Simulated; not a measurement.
## CdAu: single-point calculation

System: CdAu (Pm-3m, 2 atoms in the cell).
Method: DFT, PBE, plane waves, PAW, no spin polarisation.

The structure derives from an entry of the Crystallography Open Database. Figures and captions count atoms from 1; the log counts them from 0 in places.

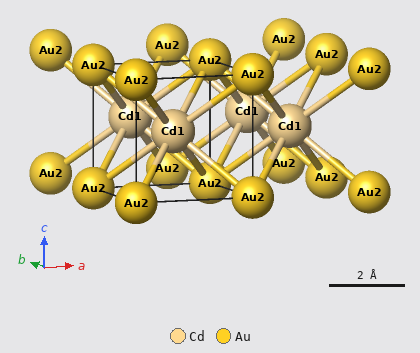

**Figure 1.** The input geometry (ball-and-stick view of the cell of the calculation, repeated 2 × 2 × 1, seen slightly off an axis; atoms are numbered from 1 in the order of the input). An atom can appear more than once, as a periodic image. Near neighbours in the periodic cell (some may lie outside the picture): Cd has 8 Au at 2.89 Å; Au has 8 Cd at 2.89 Å.

**Key numbers**

```json
{"quantity": "outcome", "value": "converged"}
{"quantity": "space group (tolerance 0.01 Å)", "value": "Pm-3m (221)"}
{"quantity": "electrons treated", "value": "39"}
{"quantity": "free energy", "value": "−21403.9891 eV"}
{"quantity": "Fermi energy", "value": "18.071 eV"}
{"quantity": "pressure", "value": "4.72 GPa"}
{"quantity": "largest force (length of the vector)", "value": "under 0.001 eV/Å"}
{"quantity": "hardware", "value": "4 threads of Arm Neoverse V1, 24 GiB of memory available, shared host"}
{"quantity": "wall time", "value": "0.75 s (CPU time 2.3 s)"}
{"quantity": "peak memory", "value": "0.33 GiB"}
```

**Notes**

Settings chosen away from the usual ones: kpoints.mp_grid.shift = [0.5, 0.5, 0.5], scf.occupations.width = null, scf.occupations.method = "tetrahedron_uncorrected". Spin–orbit coupling is left out, which matters for Au.

**Input file**
```yaml
crystal:
  lattice:
    - [3.3399998805, 0.0, 0.0]
    - [0.0, 3.3399998805, 0.0]
    - [0.0, 0.0, 3.3399998805]
  atoms:
    - { symbol: Cd, position: [0.5, 0.5, 0.5] }
    - { symbol: Au, position: [0.0, 0.0, 0.0] }
basis:
  ecutwfc: 420
  ecutrho_ratio: 4
kpoints:
  mp_grid: { grid: [10, 10, 10], shift: [0.5, 0.5, 0.5] }
hamiltonian:
  xc: pbe
scf:
  occupations: { method: tetrahedron_uncorrected }
output:
  forces: true
  stress: true
  write_density: true
  write_potential: true
  elf: true
  volumetric_format: npy
```

Run as:
```bash
dft run input.yaml --threads 4 --pin off --max-ram 9216MiB --backend cpu --events-out ev --progress --plain --runs-dir out
```

**What the program printed**
```
Engine: dft, aarch64-unknown-linux-gnu
Pseudopotentials: kind: paw
Pseudopotential: Cd, paw, valence charge 20, recommended cutoff 420 eV (normal), Cd.paw
Pseudopotential: Au, paw, valence charge 19, recommended cutoff 420 eV (normal), Au.paw
Functional definition: PBE
  parameter kappa = 0.804
  parameter beta = 0.06672455060314922
  exchange = pbe_x(kappa = kappa, mu = beta*pi^2/3)
  correlation = pbe_c(beta = beta)
Crystal: 2 atoms, lattice volume = 37.260 Å³
Basis set: ecut = 420 eV, 739 PW (Γ), exchange–correlation on 48×48×48 points (8 copies of the dense FFT grid, shifted against one another)
Bands: 24, of which v1, the nominal top of the filled ones, is band 20 counted from 1 (19 counted from 0)
Symmetry: 48 space group operations
Space group: Pm-3m (ITA 221), of the structure as read, at distance tolerance 3.3e-5 Å
k-points: 35 of 1000
Non-local potential: Cd, projectors of the file, l = 0: 3, l = 1: 2, l = 2: 2, l = 3: 1
Non-local potential: Au, projectors of the file, l = 0: 3, l = 1: 2, l = 2: 2, l = 3: 1
PAW form: soft (Blöchl's): semilocal exchange-correlation on the pseudo side does not see the compensation charge
PAW one-centre angular grid: Cd, 590 points (default); XC on 64 Gauss nodes
PAW one-centre angular grid: Au, 590 points (default); XC on 64 Gauss nodes
Initial density: superposition of atomic densities (neutral atoms: chi_scale 0, normalization atom), corrected by the library's trained network
Initial wavefunctions: pseudopotential atomic-orbital guess
Functional: x = pbe(κ = 0.804, μ = 0.2195149727645171), c = pbe(β = 0.06672455060314922)
SCF iter   1: F=—  HF=-21403.988393 eV  |F-HF|=—  |Δ(HF+E_count)|=         —  Δρ=1.59e-3  dr2=8.79e-4  ethr=1.77e-3  ⟨swp⟩=5.3  Hψ=3351  notcnv=0
preconditioner: auto → Kerker (q_TF=auto, 2.749 Å⁻¹)  [metal: no gap  n_scr=18 (ndim 8)  ℏωp=29.2 eV  f_vac=0.000]
SCF iter   2: F=—  HF=-21403.989079 eV  |F-HF|=—  |Δ(HF+E_count)|=   6.85e-4  Δρ=8.73e-4  dr2=2.45e-4  ethr=2.25e-6  ⟨swp⟩=2.3  Hψ=1694  notcnv=0  defer=6
SCF iter   3: F=—  HF=-21403.989098 eV  |F-HF|=—  |Δ(HF+E_count)|=   1.92e-5  Δρ=2.41e-4  dr2=1.72e-5  ethr=6.29e-7  ⟨swp⟩=2.1  Hψ=1318  notcnv=0  defer=6
SCF iter   4: F=—  HF=-21403.989115 eV  |F-HF|=—  |Δ(HF+E_count)|=   1.68e-5  Δρ=4.44e-5  dr2=5.75e-7  ethr=4.42e-8  ⟨swp⟩=2.2  Hψ=1344  notcnv=0  defer=6
iter 5 did not close the SCF: its close was put off for the readings that it lacked (scf_convergence_deferred on its scf_iter line)
SCF iter   5: F=-21403.989115 eV  HF=-21403.989115 eV  |F-HF|=7.64e-10  |Δ(HF+E_count)|=   1.76e-7  Δρ=9.34e-6  dr2=1.98e-8  ethr=1.48e-9  ⟨swp⟩=2.6  Hψ=1437  notcnv=0  defer=6
SCF iter   6: F=-21403.989115 eV  HF=-21403.989115 eV  |F-HF|=7.71e-10  |Δ(HF+E_count)|=   4.33e-9  Δρ=1.88e-6  dr2=1.59e-9  ethr=5.07e-11  ⟨swp⟩=5.0  Hψ=4645  notcnv=0
SCF 1 converged in 6 iterations: F = -21403.989115 eV  dr2 = 1.59e-9
  greatest PAW one-centre occupation: 1.000 electrons in one spin orbital (limit 2), on the Au atom at site 1 (counted from 0), in its partial waves of l = 0
SCF converged after 6 iterations
Free energy (F): -21403.989115 eV
Harris-Foulkes:  -21403.989115 eV  (|F-HF|=7.71e-10)
Internal energy: -21403.989115 eV  (E = F + TS)
E sigma→0 (E₀):  -21403.989115 eV
Fermi energy:    18.071220 eV
--- Per-component energies (eV) ---
  E_band       = -585.238546
  E_kinetic    = 1110.435743
  E_local      = -4511.837735  (includes V_loc(G=0)·N_el)
  E_nonlocal   = 106.039763
  E_hartree    = 2054.343125
  E_xc         = -405.849117
  E_vxc        = -498.381050  (∫ρ·V_xc dr)
  E_paw        = -13788.911545  (= ΣΔE_a)
  E_vpaw       = -900.184927  (= ΣTr[D̂ρ^β])
  E_aug_tail   = 0.001404  (compensation charges beyond the density's cutoff)
  E_ewald      = -5968.210754
  E_smearing   = 0.000000  (= −TS)
  E_closure    = -0.000000  (closes the sum)
  Σ components = -21403.989115   (vs F -21403.989115, Δ=0.00e0)
--- Forces (eV/Å), atoms counted from 1 ---
  atom   1  Cd     0.00000000    -0.00000000    -0.00000000
  atom   2  Au    -0.00000000    -0.00000000     0.00000000
  max |Σ_I F_I| component: 3.39e-29 eV/Å
--- Stress (GPa, compression-positive) ---
        4.718205       0.000000       0.000000
        0.000000       4.718205       0.000000
        0.000000       0.000000       4.718205
  P = ⅓ Tr σ = 4.7182 GPa (47.182 kbar)
--- Band table (eV; the first three rows and the last of 35) ---
  k-point 0: bands = ["-87.7717", "-84.7654", "-45.8211", "-45.8211", "-45.8211", "-39.2065", "-39.2064", "-39.2064", "8.6072", "8.6727", "8.6727", "9.3521", "9.3521", "9.3788", "13.1458", "13.1458", "14.3218", "14.3973", "14.3973", "22.4392", "22.7511", "22.7511", "26.9839", "30.0453"]
  k-point 1: bands = ["-87.7716", "-84.7654", "-45.8224", "-45.8210", "-45.8209", "-39.2099", "-39.2063", "-39.2062", "8.7171", "8.7627", "8.9182", "9.3308", "9.3410", "9.4111", "13.0983", "13.2332", "14.1239", "14.1986", "14.3809", "20.7414", "23.1391", "23.3477", "27.9305", "29.9304"]
  k-point 2: bands = ["-87.7715", "-84.7653", "-45.8246", "-45.8207", "-45.8207", "-39.2154", "-39.2060", "-39.2060", "8.7915", "8.9178", "9.2175", "9.2968", "9.4183", "9.6653", "13.0188", "13.3614", "13.8734", "13.9068", "14.3232", "18.6718", "24.1100", "24.4234", "28.3905", "29.7093"]
  k-point 34: bands = ["-87.7707", "-84.7646", "-45.8271", "-45.8271", "-45.8271", "-39.2215", "-39.2215", "-39.2215", "8.8757", "8.9097", "8.9097", "9.7489", "9.7489", "12.3720", "12.4557", "12.4557", "14.7972", "14.7972", "19.3407", "20.2810", "21.7083", "21.7309", "21.7309", "23.8527"]
```

**File v_z.tsv**
```
# z_ang	v_es[eV]	v_tot[eV]
# format = dft-planar-average/11
# xc	pbe
# density_cutoff_ev	1680
# datasets	Cd=:simpson_from_first_knot:soft	Au=:simpson_from_first_knot:soft
# lattice	3.339999881	0.000000000	0.000000000
# lattice	0.000000000	3.339999881	0.000000000
# lattice	0.000000000	0.000000000	3.339999881
# sites	2
# site	48	1.669999940	1.669999940	1.669999940
# site	79	0.000000000	0.000000000	0.000000000
0.000000	7.570385e0	-5.636867e0
0.139167	7.778050e0	-5.323960e0
0.278333	8.424716e0	-4.369814e0
0.417500	9.523380e0	-2.805516e0
0.556667	1.098177e1	-8.329582e-1
0.695833	1.240535e1	1.012373e0
0.835000	1.332473e1	2.156588e0
0.974167	1.350468e1	2.332330e0
1.113333	1.308723e1	1.725326e0
1.252500	1.246871e1	7.981592e-1
1.391667	1.186780e1	-1.436772e-1
1.530833	1.141816e1	-8.779910e-1
1.670000	1.124931e1	-1.167764e0
1.809167	1.141816e1	-8.779910e-1
1.948333	1.186780e1	-1.436772e-1
2.087500	1.246871e1	7.981592e-1
2.226667	1.308723e1	1.725326e0
2.365833	1.350468e1	2.332330e0
2.505000	1.332473e1	2.156588e0
2.644167	1.240535e1	1.012373e0
2.783333	1.098177e1	-8.329582e-1
2.922500	9.523380e0	-2.805516e0
3.061667	8.424716e0	-4.369814e0
3.200833	7.778050e0	-5.323960e0
```

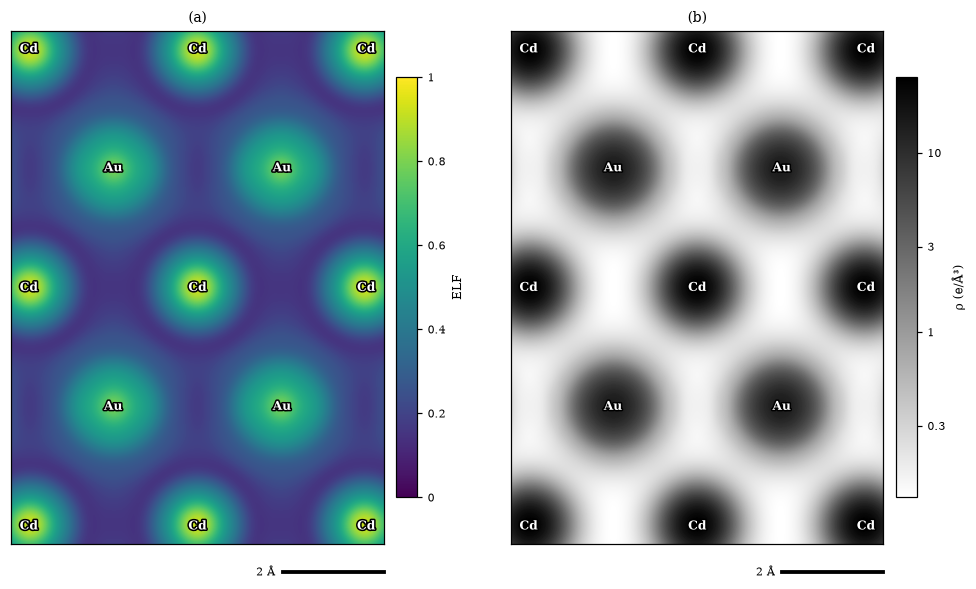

**Figure 2.** (a) ELF; (b) valence charge density (pseudo) on the (101) plane of the conventional cell. Atoms in the plane: Cd and Au. Cd–Au (2.89 Å): ρ is about 0.25 e/Å³ halfway; the ELF is about 0.20 at the midpoint. Away from the nuclei the density in this plane falls to 0.12 e/Å³ at its lowest. The strong features right at Cd and Au lie inside the PAW spheres (semicore, d or f shells) and say nothing about bonding. Core electrons are frozen (PAW), so the fields are smoothed inside the atomic spheres.
